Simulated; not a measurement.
# Cl₂H₄OSi₂: reading failed and doubtful runs

3 inputs were typed for Cl₂H₄OSi₂. Each is run as it stands; the log then has to tell whether the result can be used.

Computed with an electronic-structure code, Gaussian basis. Level: the settings change from run to run.

**1. The molecule**

The structure was relaxed beforehand with PBE0-D4 in a triple-zeta def2 set.

SMILES `O[SiH](Cl)[SiH2]Cl`, 9 atoms, charge 0, spin multiplicity 1.

Atoms are counted from 1 here; the program's logs count them from 0.

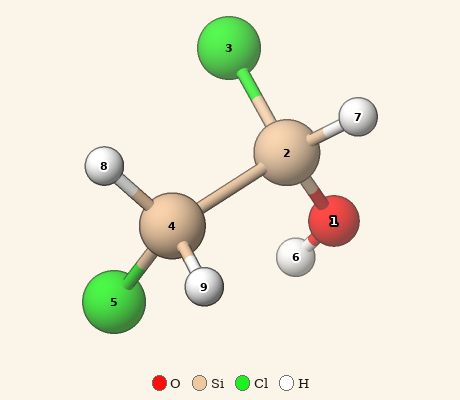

The geometry (oxygen red, silicon light orange, chlorine green, hydrogen white); atoms are numbered from 1 in the order of the file.

**2. Input 1**

Input file in.yaml:

```yaml
crystal:
  periodic: [false, false, false]
  atoms:
    - {symbol: O, position_ang: [-4.069994, 1.160520, -1.179964]}
    - {symbol: Si, position_ang: [-1.925838, -1.340865, 0.266495]}
    - {symbol: Cl, position_ang: [-1.330955, -4.852386, -2.536489]}
    - {symbol: Si, position_ang: [2.756006, 0.684651, 1.044315]}
    - {symbol: Cl, position_ang: [3.470733, 3.223266, -2.672922]}
    - {symbol: H, position_ang: [-3.264945, 2.325984, -2.748476]}
    - {symbol: H, position_ang: [-3.463717, -2.440440, 2.912678]}
    - {symbol: H, position_ang: [5.138486, -1.533950, 1.242694]}
    - {symbol: H, position_ang: [2.884926, 2.671582, 3.634052]}
basis:
  gaussian: {orbitals: cc-pVTZ-DK}
magnetization: {spin_polarized: true, initial_magnetization: 0}
hamiltonian: {xc: {name: wPBEh}}
accuracy: high
```

Run with:

```sh
dft run in.yaml --threads 4 --pin off --events-out ev --progress --plain --max-ram 10444MiB
```

The log of the run:

```text
Functional definition: wPBEh
  name "wPBEh"
  cite "Heyd, Scuseria & Ernzerhof, J. Chem. Phys. 118, 8207 (2003) doi:10.1063/1.1564060"
  cite "Krukau, Vydrov, Izmaylov & Scuseria, J. Chem. Phys. 125, 224106 (2006) doi:10.1063/1.2404663"
  cite "Heyd & Scuseria, J. Chem. Phys. 120, 7274 (2004) doi:10.1063/1.1668634"
  cite "Ernzerhof & Perdew, J. Chem. Phys. 109, 3313 (1998) doi:10.1063/1.476928"
  cite "Perdew, Burke & Ernzerhof, Phys. Rev. Lett. 77, 3865 (1996) doi:10.1103/PhysRevLett.77.3865"
  parent pbe
  parameter a = 0.25
  parameter omega = 0.11/bohr
  exchange = wpbe_x - a*pbe_x_sr(omega) + a*exact_x_sr(omega)
  correlation = pbe_c
2907 factors; integrals over basis functions are off by at most 2.0e-7 eV
205 factors; integrals over basis functions are off by at most 1.3e-9 eV
mean field evaluation 1: about -42943.4182 eV, gradient 6.7e1 eV
mean field evaluation 2: about -41822.9166 eV, gradient 2.0e2 eV
mean field evaluation 4: about -42628.0466 eV, gradient 1.3e2 eV
mean field evaluation 8: about -42979.9116 eV, gradient 1.3e1 eV
mean field evaluation 16: about -42982.1109 eV, gradient 5.8e-2 eV
mean field evaluation 32: about -42987.8409 eV, gradient 4.6e-2 eV
mean field evaluation 64: about -42987.5508 eV, gradient 5.2e-1 eV
mean field evaluation 96: about -42987.3937 eV, gradient 6.5e-5 eV
Error: SIGTERM received: run cancelled behind 96 evaluations of the mean field
```

Wall time 91 s (4 threads of Arm Neoverse V2, shared host).

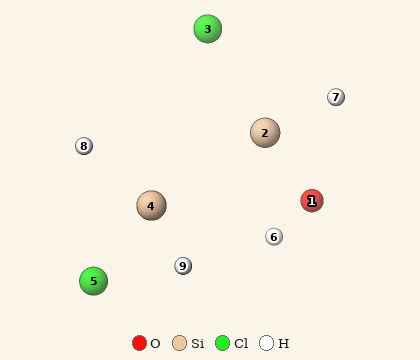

The geometry of this input.

What is wrong: The run hit its time limit. The geometry is stretched to more than twice its size. The shortest distance is 2.11 Å (O1–H6), against 0.96 Å in the relaxed molecule. Fix: use the relaxed coordinates.

**3. Input 2**

Input file in.yaml:

```yaml
crystal:
  periodic: [false, false, false]
  atoms:
    - {symbol: O, position_ang: [-1.721332, 0.624303, -0.487646]}
    - {symbol: Si, position_ang: [-0.983934, -0.488960, 0.151557]}
    - {symbol: Cl, position_ang: [-0.515130, -2.134652, -1.211557]}
    - {symbol: Si, position_ang: [1.433545, 0.258584, 0.521172]}
    - {symbol: Cl, position_ang: [1.463224, 1.535780, -1.168651]}
    - {symbol: H, position_ang: [-1.457769, 1.171654, -1.276072]}
    - {symbol: H, position_ang: [-1.624937, -1.101704, 1.267285]}
    - {symbol: H, position_ang: [2.233066, -0.673729, 0.627920]}
    - {symbol: H, position_ang: [1.227255, 1.125913, 1.745135]}
basis:
  gaussian: {orbitals: "6-31++G**"}
hamiltonian: {xc: {name: revPBE0}, dispersion: d3bjatm}
relax: {f_tol: 0.0001, max_steps: 3}
```

The command is unchanged.

The log of the run:

```text
Functional definition: revPBE0
  name "revPBE0"
  cite "Zhang & Yang, Phys. Rev. Lett. 80, 890 (1998) doi:10.1103/PhysRevLett.80.890"
  cite "Adamo & Barone, J. Chem. Phys. 110, 6158 (1999) doi:10.1063/1.478522"
  cite "Perdew, Burke & Ernzerhof, Phys. Rev. Lett. 77, 3865 (1996) doi:10.1103/PhysRevLett.77.3865"
  parameter a = 0.25
  parameter kappa = 1.245
  parameter beta = 0.06672455060314922
  exchange = (1 - a)*pbe_x(kappa = kappa, mu = beta*pi^2/3) + a*exact_x
  correlation = pbe_c(beta = beta)
1262 factors; integrals over basis functions are off by at most 2.3e-4 eV
mean field evaluation 1: about -42900.1640 eV, gradient 5.2e1 eV
mean field evaluation 2: about -42893.3212 eV, gradient 8.0e1 eV
mean field evaluation 4: about -42904.7758 eV, gradient 2.3e0 eV
mean field evaluation 8: about -42904.8170 eV, gradient 9.1e-2 eV
mean field evaluation 16: about -42904.8171 eV, gradient 8.5e-5 eV
mean field -42904.81706611 eV, -1576.7229452501 hartree, gradient 8.5e-5 eV, S^2 0.000000; 0 other end points of the search recorded, 0 dependent functions left out
the calculation of the forces begins
reference -42904.81715634 eV, -1576.7229485659 hartree; 37, 37 occupied and 98, 98 virtual orbitals, 1262 factors
relax step   1: F+E_penalty+E_count = -42905.39969778 eV  Δ(F+E_penalty+E_count) = +0.000e0 eV  max|allowed force component| = 8.512e0 eV/Å  Δτ_max = 0.0000 Å  (25 SCF iters, accepted)
these checks for a lower state are left out or cut short: starts, cluster_reference, orbital_swaps, neighbouring_geometries, increment
1262 factors; integrals over basis functions are off by at most 4.2e-4 eV
mean field -42906.50532602 eV, -1576.7849876574 hartree, gradient 1.4e-5 eV, S^2 0.000000; 0 other end points of the search recorded, 0 dependent functions left out
the calculation of the forces begins
reference -42906.50541522 eV, -1576.7849909354 hartree; 37, 37 occupied and 98, 98 virtual orbitals, 1262 factors
relax step   2: F+E_penalty+E_count = -42907.09760724 eV  Δ(F+E_penalty+E_count) = -1.698e0 eV  max|allowed force component| = 3.796e0 eV/Å  Δτ_max = 0.1998 Å  (29 SCF iters, accepted)
these checks for a lower state are left out or cut short: starts, cluster_reference, orbital_swaps, neighbouring_geometries, increment
1262 factors; integrals over basis functions are off by at most 3.9e-4 eV
mean field -42906.88872887 eV, -1576.7990774524 hartree, gradient 1.4e-5 eV, S^2 0.000000; 0 other end points of the search recorded, 0 dependent functions left out
the calculation of the forces begins
reference -42906.88881810 eV, -1576.7990807312 hartree; 37, 37 occupied and 98, 98 virtual orbitals, 1262 factors
relax step   3: F+E_penalty+E_count = -42907.46547421 eV  Δ(F+E_penalty+E_count) = -3.679e-1 eV  max|allowed force component| = 1.068e0 eV/Å  Δτ_max = 0.0813 Å  (29 SCF iters, accepted)
Error: geometry relaxation did not converge after 3 steps: max|allowed force component| = 1.07e0 eV/Å (threshold 1.0e-4). Raise `relax.max_steps` over both its present limit and 3, loosen `relax.f_tol`, or start from a geometry closer to equilibrium. Where this run's directory can be resumed (`checkpoint.write`), a resume goes on for up to `relax.max_steps` more
```

Wall time 8 s (4 threads of Arm Neoverse V2, shared host); peak memory 0.46 GiB.

Diagnosis: It stopped unconverged. The relaxation is allowed too few steps for its threshold. The start was also shaken off the relaxed geometry, so there is far to go. Its coordinates are also moved off the relaxed structure. Cure: raise relax.max_steps.

**4. Input 3**

Input file in.yaml:

```yaml
crystal:
  periodic: [false, false, false]
  atoms:
    - {symbol: O, position_ang: [-1.795100, 0.488304, -0.548644]}
    - {symbol: Si, position_ang: [-0.893389, -0.613744, 0.085469]}
    - {symbol: Cl, position_ang: [-0.597421, -2.186782, -1.268369]}
    - {symbol: Si, position_ang: [1.262352, 0.265355, 0.483008]}
    - {symbol: Cl, position_ang: [1.525360, 1.413463, -1.214761]}
    - {symbol: H, position_ang: [-1.503189, 1.007465, -1.217284]}
    - {symbol: H, position_ang: [-1.574450, -1.076213, 1.286336]}
    - {symbol: H, position_ang: [2.343986, -0.720940, 0.542419]}
    - {symbol: H, position_ang: [1.319735, 1.220226, 1.629448]}
basis:
  gaussian: {orbitals: def2-TZVPD, final_grid: {core_spheres: 8, valence_spheres: 7, degree: 23}}
total_charge: -3
magnetization: {spin_polarized: true, initial_magnetization: 1}
hamiltonian: {xc: {name: B2GP-PLYP}}
output: {forces: true}
```

Launched as before.

The log of the run:

```text
Functional definition: B2GP-PLYP
  name "B2GP-PLYP"
  cite "Karton, Tarnopolsky, Lamère, Schatz & Martin, J. Phys. Chem. A 112, 12868 (2008) doi:10.1021/jp801805p"
  cite "Becke, Phys. Rev. A 38, 3098 (1988) doi:10.1103/PhysRevA.38.3098"
  cite "Lee, Yang & Parr, Phys. Rev. B 37, 785 (1988) doi:10.1103/PhysRevB.37.785"
  parameter a = 0.65
  parameter c = 0.36
  exchange = (1 - a)*b88_x + a*exact_x
  correlation = (1 - c)*lyp_c + c*(mp2_os + mp2_ss)
1618 factors; integrals over basis functions are off by at most 9.3e-4 eV
mean field evaluation 1: about -42862.5459 eV, gradient 4.5e1 eV
mean field evaluation 2: about -42862.6857 eV, gradient 4.5e1 eV
mean field evaluation 4: about -42876.7761 eV, gradient 1.4e1 eV
mean field evaluation 8: about -42878.3988 eV, gradient 7.4e-1 eV
mean field evaluation 16: about -42878.5753 eV, gradient 9.4e-2 eV
mean field evaluation 32: about -42878.5768 eV, gradient 2.5e-3 eV
mean field evaluation 64: about -42878.1289 eV, gradient 5.6e-1 eV
mean field evaluation 96: about -42878.1049 eV, gradient 1.5e0 eV
mean field evaluation 128: about -42878.5619 eV, gradient 7.4e-4 eV
mean field evaluation 160: about -42878.5746 eV, gradient 8.2e-2 eV
mean field evaluation 192: about -42878.5413 eV, gradient 1.9e-2 eV
Error: SIGTERM received: run cancelled behind 214 evaluations of the mean field
```

It took 91 s on 4 threads of Arm Neoverse V2, shared host.

**Diagnosis.** The run hit its time limit. The charge is far from anything that the molecule holds. Its coordinates are also moved off the relaxed structure. It asks for charge -3; the species has 0. Cure: type the charge that the molecule really has.

**5. How the tries ended**

| input | level | ended | cause | time |
| --- | --- | --- | --- | --- |
| 1 | wPBEh/cc-pVTZ-DK | timeout | the geometry is stretched to more than twice its size | 91 s |
| 2 | revPBE0/6-31++G** | not converged | the relaxation is allowed too few steps for its threshold | 8 s |
| 3 | B2GP-PLYP/def2-TZVPD | timeout | the charge is far from anything that the molecule holds | 91 s |

2 timeout, 1 not converged.
